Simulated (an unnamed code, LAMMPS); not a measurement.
## Amorphous trans-polyacetylene (as short chains C16H20) at 250 K (72 atoms): a short ab initio trajectory

Aim: follow amorphous trans-polyacetylene (as short chains C16H20) at 250 K (72 atoms) for a short time with forces from DFT, then look at structure and electrons in the last frame.

Method: Kohn-Sham DFT, r2SCAN+D3(BJ), PAW (set soft_2), plane waves, in the unnamed code.

### 1. Starting point

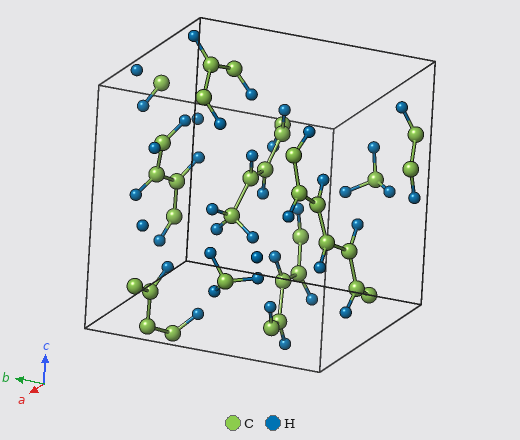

The cell as given, from a free direction (carbon green, hydrogen blue). Bonds to atoms that aren't drawn are left out. Some periodic images of atoms are drawn too.

The cell holds 72 atoms: 32 C and 40 H. Its edges and angles: a = 8.686 Å, b = 8.686 Å, c = 8.686 Å, α = 90.0°, β = 90.0°, γ = 90.0°. 2 trans-polyacetylene chains of 7 units with methyl end groups placed at random, at 1.08 g/cm³; overlaps pushed apart, then 20 ps at 800 K with MMFF94 bonds, angles, torsions, charges and radii (Halgren, J. Comput. Chem. 17, 490 (1996)) in harmonic and 12-6 forms. Snapshot after 30 ps at 250 K and fixed volume.

Limits known from the start: The network of contacts between molecules at the start is that of the classical potential that made the cell. The density was typed from a rule of thumb and may lie off the real one at this temperature.

### 2. The classical run that made the cell

A classical potential makes the cell.

This step: classical MD, MMFF94 bonds, angles, torsions, charges and radii (Halgren, J. Comput. Chem. 17, 490 (1996)) in harmonic and 12-6 forms; charges of ions scaled by 0.8 (LAMMPS 22 Jul 2025 - Update 4).

The input, in.lmp:

```
# amorphous trans-polyacetylene
units real
atom_style full
boundary p p p
bond_style harmonic
angle_style harmonic
dihedral_style opls
improper_style harmonic
special_bonds lj 0 0 0.5 coul 0 0 0.75
read_data data.lmp
neigh_modify delay 0 every 1 check yes one 4000
comm_modify cutoff 12.0
timestep 0.5
thermo_style custom step time temp pe press density
thermo_modify norm yes
# push overlapping molecules apart
pair_style soft 2.6
pair_coeff * * 0.0
variable a equal ramp(1,60)
fix ad all adapt 1 pair soft a * * v_a
velocity all create 800 515965 mom yes dist gaussian
fix lim all nve/limit 0.03
fix lan all langevin 800 800 50 515966 zero yes
thermo 1000
run 3000 post no
unfix ad
pair_style lj/cut/coul/long 7.8
pair_modify mix arithmetic tail yes
pair_coeff 1 1 0.0678 3.3680   # C
pair_coeff 2 2 0.0678 3.5860   # C
pair_coeff 3 3 0.0216 2.5400   # H
kspace_style pppm 1.0e-4
thermo 100
minimize 1e-5 1e-3 300 3000
# [... 15 lines left out ...]
compute msd all msd com yes
thermo 7500
fix md all nvt temp 250 250 100
run 30000 post no
print "== T250: mean square displacement over the hold $(c_msd[4]:%.2f) A^2"
unfix md
uncompute msd
write_dump all custom T250.dump id type xs ys zs modify sort id
```

On the command line:

```console
$ lmp -in in.lmp -log none -nocite
```

The log of the run:

```text
LAMMPS (22 Jul 2025 - Update 4)
Reading data file ...
  orthogonal box = (0 0 0) to (8.68621 8.68621 8.68621)
  72 atoms
  orthogonal box = (0 0 0) to (8.68621 8.68621 8.68621)
  70 bonds
  108 angles
  128 dihedrals
  28 impropers
WARNING: Bond/angle/dihedral extent > half of periodic box length
   Step          Time           Temp          PotEng         Press         Density
         0   0              800            0.73422185    -1137.7274      1.0759986
      1000   500            601.24935      2.3704065      55618.891      1.0759986
      2000   1000           612.03233      1.9894962      37620.147      1.0759986
      3000   1500           569.24723      2.5867644      76397.673      1.0759986
WARNING: Bond/angle/dihedral extent > half of periodic box length
PPPM initialization ...
  G vector (1/distance) = 0.32253018
  grid = 5 5 5
  estimated relative force accuracy = 1.3123155e-05
WARNING: Bond/angle/dihedral extent > half of periodic box length
   Step          Time           Temp          PotEng         Press         Density
      3000   1500           569.24723      2.3741755      63585.897      1.0759986
[... 17 lines left out ...]
WARNING: Bond/angle/dihedral extent > half of periodic box length
   Step          Time           Temp          PotEng         Press         Density
      2000   1000           636.51167      1.5451798      5992.0165      1.0759986
      5000   4000           764.79288      2.235849       22944.512      1.0759986
[... 4 lines left out ...]
WARNING: Bond/angle/dihedral extent > half of periodic box length
WARNING: Bond/angle/dihedral extent > half of periodic box length
   Step          Time           Temp          PotEng         Press         Density
[... 4 lines left out ...]
WARNING: Bond/angle/dihedral extent > half of periodic box length
WARNING: Bond/angle/dihedral extent > half of periodic box length
   Step          Time           Temp          PotEng         Press         Density
[... 2 lines left out ...]
     52500   51500          262.45097      0.4581875      19749.523      1.0759986
     60000   59000          249.76608      0.41397372     28213.407      1.0759986
     67500   66500          217.89771      0.30975905     29561.346      1.0759986
     72000   71000          277.79038      0.40997145     23950.378      1.0759986
WARNING: Bond/angle/dihedral extent > half of periodic box length
== T250: mean square displacement over the hold 0.39 A^2
```

The input also reads data.lmp (atoms, bonds and types; not printed here).

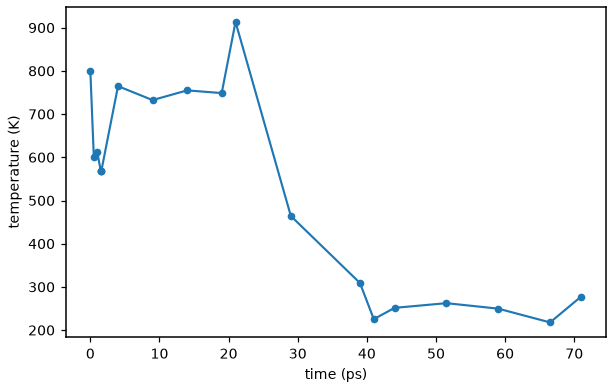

Temperature against time.

### 3. Single point at the start

The forces at the start show how far the geometry lies from a minimum of this functional.

The input, input.yaml:

```yaml
crystal:
  lattice:
    - [8.68621, 0.0, 0.0]
    - [0.0, 8.68621, 0.0]
    - [0.0, 0.0, 8.68621]
  atoms:
    - { symbol: C, position: [0.93056, 0.65677, 0.0231] }
    - { symbol: C, position: [0.84136, 0.80186, 0.00079] }
    - { symbol: C, position: [0.73877, 0.84035, 0.10827] }
    - { symbol: C, position: [0.62677, 0.95247, 0.07883] }
    - { symbol: C, position: [0.52856, 0.00466, 0.18558] }
    - { symbol: C, position: [0.40604, 0.10898, 0.15965] }
    - { symbol: C, position: [0.33704, 0.17752, 0.28139] }
    - { symbol: C, position: [0.24575, 0.31168, 0.26728] }
    - { symbol: C, position: [0.19495, 0.38088, 0.39696] }
    - { symbol: C, position: [0.08764, 0.50392, 0.39172] }
    - { symbol: C, position: [0.02697, 0.56207, 0.52047] }
    - { symbol: C, position: [0.91912, 0.68393, 0.49562] }
    - { symbol: C, position: [0.81785, 0.72269, 0.60421] }
    - { symbol: C, position: [0.71447, 0.85225, 0.58145] }
    - { symbol: C, position: [0.59712, 0.88316, 0.67223] }
    - { symbol: C, position: [0.4962, 0.01833, 0.64837] }
    - { symbol: H, position: [0.9628, 0.59011, 0.92578] }
    - { symbol: H, position: [0.87113, 0.57972, 0.1001] }
    - { symbol: H, position: [0.03572, 0.68856, 0.08119] }
    - { symbol: H, position: [0.84822, 0.87078, 0.89631] }
    - { symbol: H, position: [0.72583, 0.77837, 0.21637] }
    - { symbol: H, position: [0.63168, 0.99508, 0.96077] }
    - { symbol: H, position: [0.54346, 0.96898, 0.30198] }
    - { symbol: H, position: [0.38762, 0.15628, 0.04771] }
    - { symbol: H, position: [0.35142, 0.14303, 0.40171] }
    - { symbol: H, position: [0.21591, 0.34704, 0.15048] }
    - { symbol: H, position: [0.22536, 0.34996, 0.51278] }
    - { symbol: H, position: [0.06209, 0.55477, 0.27972] }
    - { symbol: H, position: [0.03228, 0.50013, 0.62973] }
    - { symbol: H, position: [0.92157, 0.73862, 0.38705] }
    - { symbol: H, position: [0.78572, 0.64972, 0.70644] }
    - { symbol: H, position: [0.72192, 0.9319, 0.4849] }
    - { symbol: H, position: [0.56918, 0.80574, 0.77008] }
    - { symbol: H, position: [0.55336, 0.11916, 0.59601] }
    - { symbol: H, position: [0.4468, 0.05411, 0.7612] }
    - { symbol: H, position: [0.3992, 0.9969, 0.57591] }
    - { symbol: C, position: [0.51893, 0.60586, 0.40088] }
    - { symbol: C, position: [0.49645, 0.54484, 0.56024] }
    - { symbol: C, position: [0.58947, 0.44762, 0.63894] }
    - { symbol: C, position: [0.56072, 0.39607, 0.78745] }
    - { symbol: C, position: [0.68275, 0.34705, 0.86783] }
    - { symbol: C, position: [0.68846, 0.34208, 0.03435] }
    - { symbol: C, position: [0.80102, 0.26555, 0.10555] }
    - { symbol: C, position: [0.7988, 0.259, 0.27324] }
    - { symbol: C, position: [0.89084, 0.15736, 0.34779] }
    - { symbol: C, position: [0.92615, 0.14334, 0.51163] }
    - { symbol: C, position: [0.04556, 0.0583, 0.55923] }
    - { symbol: C, position: [0.08397, 0.0294, 0.71745] }
    - { symbol: C, position: [0.16202, 0.89974, 0.7359] }
    - { symbol: C, position: [0.21082, 0.85691, 0.89038] }
    - { symbol: C, position: [0.28536, 0.72767, 0.91795] }
    - { symbol: C, position: [0.34353, 0.68927, 0.06742] }
    - { symbol: H, position: [0.63521, 0.61832, 0.37597] }
    - { symbol: H, position: [0.46958, 0.53265, 0.31196] }
    - { symbol: H, position: [0.4607, 0.71376, 0.39227] }
    - { symbol: H, position: [0.39822, 0.58454, 0.6177] }
    - { symbol: H, position: [0.68752, 0.41072, 0.57445] }
    - { symbol: H, position: [0.4653, 0.43144, 0.85208] }
    - { symbol: H, position: [0.79689, 0.33425, 0.81149] }
    - { symbol: H, position: [0.59367, 0.39085, 0.08539] }
    - { symbol: H, position: [0.88418, 0.20027, 0.04887] }
    - { symbol: H, position: [0.72034, 0.33164, 0.33802] }
    - { symbol: H, position: [0.94195, 0.07417, 0.27076] }
    - { symbol: H, position: [0.85101, 0.19238, 0.59665] }
    - { symbol: H, position: [0.12123, 0.00475, 0.4719] }
    - { symbol: H, position: [0.04396, 0.11137, 0.80338] }
    - { symbol: H, position: [0.18769, 0.81316, 0.64948] }
    - { symbol: H, position: [0.19815, 0.94102, 0.99036] }
    - { symbol: H, position: [0.29083, 0.6458, 0.82849] }
    - { symbol: H, position: [0.32218, 0.7678, 0.16404] }
    - { symbol: H, position: [0.47208, 0.68018, 0.06399] }
    - { symbol: H, position: [0.29736, 0.57202, 0.08875] }
kpoints:
  mp_grid: { grid: [1, 1, 1] }
hamiltonian:
  xc: r2scan
  dispersion: d3bj
scf:
  occupations: { method: gaussian, width: 0.05 }
output:
  forces: true
```

On the command line:

```console
$ dft run input.yaml --threads 4 --pin off --max-ram 8192MiB --backend cpu --events-out ev --progress --plain --runs-dir out
```

The log of the run:

```text
Warning: the engine holds no damping parameters fitted to this dispersion correction and functional, so the run takes those fitted to r2scan beside the three-body term, which d3bj leaves out (hamiltonian.dispersion, under Limitations)
Engine: dft, x86_64-unknown-linux-gnu
Pseudopotentials: kind: paw
Pseudopotential: C, paw, valence charge 4, recommended cutoff 500 eV (meta_gga), C.paw
Pseudopotential: H, paw, valence charge 1, recommended cutoff 500 eV (meta_gga), H.paw
[... 6 lines on functional and potentials left out ...]
Crystal: 72 atoms, lattice volume = 655.377 Å³
Basis set: ecut = 500 eV, 16663 PW (Γ), exchange–correlation on 256×256×256 points (64 copies of the dense FFT grid, shifted against one another)
Bands: 156, of which v1, the nominal top of the filled ones, is band 84 counted from 1 (83 counted from 0)
Symmetry: 1 space group operations
Space group: P1 (ITA 1), of the structure as read, at distance tolerance 8.7e-5 Å
k-points: 1
[... 6 lines on functional and potentials left out ...]
Initial density: superposition of atomic densities (neutral atoms: chi_scale 0, normalization atom), corrected by the library's trained network
Initial wavefunctions: pseudopotential atomic-orbital guess
Functional: x = r2scan, c = r2scan; τ floored in thin density (d = 2e-4 eV/Å³)
SCF iter   1: F=—  HF=-8691.462908 eV  |F-HF|=—  |Δ(HF+E_count)|=         —  Δρ=7.25e-3  dr2=2.76e-1  dr2_τ=7.16e0  ethr=1.77e-3  ⟨swp⟩=6.0  Hψ=729  notcnv=0  defer=31
preconditioner: auto → Resta (q_TF=auto, 2.175 Å⁻¹)  ε∞=2.4  [insulator: Δε(μ)=1.732 eV  Ē_g=15.991 eV  σ=0.050 eV  W_gap=1.00  n_scr=122 (ndim 8)  ℏωp=18.8 eV  f_vac=0.123  D(μ)=0.00/eV (n_scr^D=0)  ε∞_Penn≈2.4]
SCF iter   2: F=—  HF=-8690.628785 eV  |F-HF|=—  |Δ(HF+E_count)|=   8.34e-1  Δρ=4.30e-3  dr2=7.04e-2  dr2_τ=4.29e-3  ethr=1.64e-4  ⟨swp⟩=2.0  Hψ=268  notcnv=0  defer=68
SCF iter   3: F=—  HF=-8690.626562 eV  |F-HF|=—  |Δ(HF+E_count)|=   2.22e-3  Δρ=1.34e-3  dr2=1.62e-2  dr2_τ=2.72e-3  ethr=4.19e-5  ⟨swp⟩=2.0  Hψ=157  notcnv=0  defer=9
automatic band count: iteration 3 solves 97 bands in place of 156: the levels show a gap, and the empty bands left out lie too high to hold charge; the band table lists the bands solved (type scf.n_extra_bands for more)
SCF iter   4: F=—  HF=-8690.625877 eV  |F-HF|=—  |Δ(HF+E_count)|=   6.85e-4  Δρ=3.90e-4  dr2=1.26e-3  dr2_τ=1.13e-4  ethr=9.63e-6  ⟨swp⟩=2.0  Hψ=162  notcnv=0  defer=9
SCF iter   5: F=—  HF=-8690.626660 eV  |F-HF|=—  |Δ(HF+E_count)|=   7.83e-4  Δρ=1.69e-4  dr2=3.13e-4  dr2_τ=2.98e-5  ethr=7.52e-7  ⟨swp⟩=2.0  Hψ=163  notcnv=0  defer=9
SCF iter   6: F=—  HF=-8690.626921 eV  |F-HF|=—  |Δ(HF+E_count)|=   2.61e-4  Δρ=6.50e-5  dr2=5.24e-5  dr2_τ=4.98e-6  ethr=1.87e-7  ⟨swp⟩=2.0  Hψ=160  notcnv=0  defer=9
SCF iter   7: F=—  HF=-8690.627747 eV  |F-HF|=—  |Δ(HF+E_count)|=   8.26e-4  Δρ=2.72e-5  dr2=7.17e-6  dr2_τ=7.08e-7  ethr=3.12e-8  ⟨swp⟩=2.0  Hψ=170  notcnv=0  defer=9
SCF iter   8: F=—  HF=-8690.627757 eV  |F-HF|=—  |Δ(HF+E_count)|=   1.06e-5  Δρ=1.11e-5  dr2=1.16e-6  dr2_τ=1.08e-7  ethr=4.27e-9  ⟨swp⟩=2.0  Hψ=170  notcnv=0  defer=9
SCF iter   9: F=—  HF=-8690.627760 eV  |F-HF|=—  |Δ(HF+E_count)|=   2.59e-6  Δρ=5.22e-6  dr2=2.63e-7  dr2_τ=2.81e-8  ethr=6.91e-10  ⟨swp⟩=2.0  Hψ=172  notcnv=0  defer=9
SCF iter  10: F=-8690.627760 eV  HF=-8690.627760 eV  |F-HF|=5.18e-8  |Δ(HF+E_count)|=   2.21e-7  Δρ=1.68e-6  dr2=2.41e-8  dr2_τ=2.56e-9  ethr=5.95e-11  ⟨swp⟩=4.0  Hψ=335  notcnv=0
SCF 1 converged in 10 iterations: F = -8690.627760 eV  dr2 = 2.41e-8
  greatest PAW one-centre occupation: 0.704 electrons in one spin orbital (limit 2), on the C atom at site 50 (counted from 0), in its partial waves of l = 0
SCF converged after 10 iterations
Free energy (F): -8690.627760 eV
Harris-Foulkes:  -8690.627760 eV  (|F-HF|=5.18e-8)
Internal energy: -8690.627760 eV  (E = F + TS)
E sigma→0 (E₀):  -8690.627760 eV
Fermi energy:    2.051961 eV
--- Per-component energies (eV) ---
  E_band       = -1163.361650
  E_kinetic    = 3474.924874
  E_local      = -8761.794483  (includes V_loc(G=0)·N_el)
  E_nonlocal   = 941.891368
  E_hartree    = 2946.480426
  E_xc         = -1875.880824
  E_vxc        = -2610.669977  (∫ρ·V_xc dr)
  E_paw        = -3254.054021  (= ΣΔE_a)
  E_vpaw       = -249.649760  (= ΣTr[D̂ρ^β])
  E_aug_tail   = -0.019750  (compensation charges beyond the density's cutoff)
  E_vtau       = 148.996536  (kinetic-family band-sum trace: ∫τ·v_τ [+ j·A + Jᵃ·Aᵃ] dr)
  E_ewald      = -2158.987974
  E_disp       = -2.394617  (pairwise vdW)
  E_core_change = -0.792760  (= ΣΔE_core)
  E_smearing   = -0.000000  (= −TS)
  E_closure    = -0.000000  (closes the sum)
  Σ components = -8690.627760   (vs F -8690.627760, Δ=0.00e0)
--- Forces (eV/Å), atoms counted from 1 ---
  atom   1  C      0.25841143     0.77680522     0.91563207
  atom   2  C      0.17005350    -1.31329018    -0.32910619
  atom   3  C     -0.32085494    -0.03752178     0.29685460
  atom   4  C      0.26878122     0.71395943    -0.61624435
  atom   5  C     -1.01271304     0.13056688    -0.72078616
  atom   6  C      1.08939046    -0.05915897     1.07943775
  atom   7  C     -0.43732384     0.75765983     0.11741855
  atom   8  C      0.22318962    -1.19021795     0.25847323
  atom   9  C     -1.24657218     1.22181724    -0.78669192
  atom  10  C      2.02300855    -0.79644515    -0.57893918
  atom  11  C     -1.68957866     0.48149184    -0.56719139
  atom  12  C      0.80370571    -1.32704261     2.01164088
  atom  13  C     -2.21416224     1.12884748     0.60051685
  atom  14  C      0.73602905    -0.64148397    -0.43699144
[...]
atom  71  H     -0.63095735    -0.26522045     0.03051274
  atom  72  H      0.46405227     0.38304620     0.66022617
  max |Σ_I F_I| component: 1.10e-4 eV/Å
```

The job ended after 5.8 s (4 threads of Intel Xeon 6975P-C (Granite Rapids), shared host; peak memory 1.7 GiB; 22 s of CPU time).

Notices of the run: dispersion damping borrowed.

Numbers from this run:

| Item | Value |
| --- | --- |
| free energy | -8690.6278 eV |
| free energy per atom | -120.7032 eV/atom |
| SCF cycles | 10 |
| r.m.s. force component | 0.8972 eV/Å |
| longest force | 3.927 eV/Å |
| Fermi energy | 2.052 eV |

The r.m.s. force component of 0.90 eV/Å sets the starting point.

Neighbours are counted within 1.34 Å (H-C), 1.85 Å (C-C).

Length of the force by element and coordination:

| element | coordination | atoms | mean length of the force (eV/Å) | spread | least | most |
| --- | --- | --- | --- | --- | --- | --- |
| C | all | 32 | 1.82 | 0.932 | 0.388 | 3.93 |
| C | 3 | 28 | 1.83 | 0.981 | 0.388 | 3.93 |
| C | 4 | 4 | 1.77 | 0.450 | 1.23 | 2.44 |
| H | all | 40 | 0.870 | 0.480 | 0.298 | 2.50 |

(Continued in part 2 of 4.)

[Logs are printed without paths, hosts, clocks, repeated set-up lines and the standing remarks that a program may print on its own settings, such as how far it seeks lower states.]

[Hosts, paths, dates, database ids (printed as entryN), source tags and the programs' standing remarks are cut or masked in the printed files.]

[The MMFF94 radii named for the starting cell were scaled by 0.96; in molecules described by MMFF94, hydrogen bound to N, O or S took a small fixed 12-6 site in their place.]
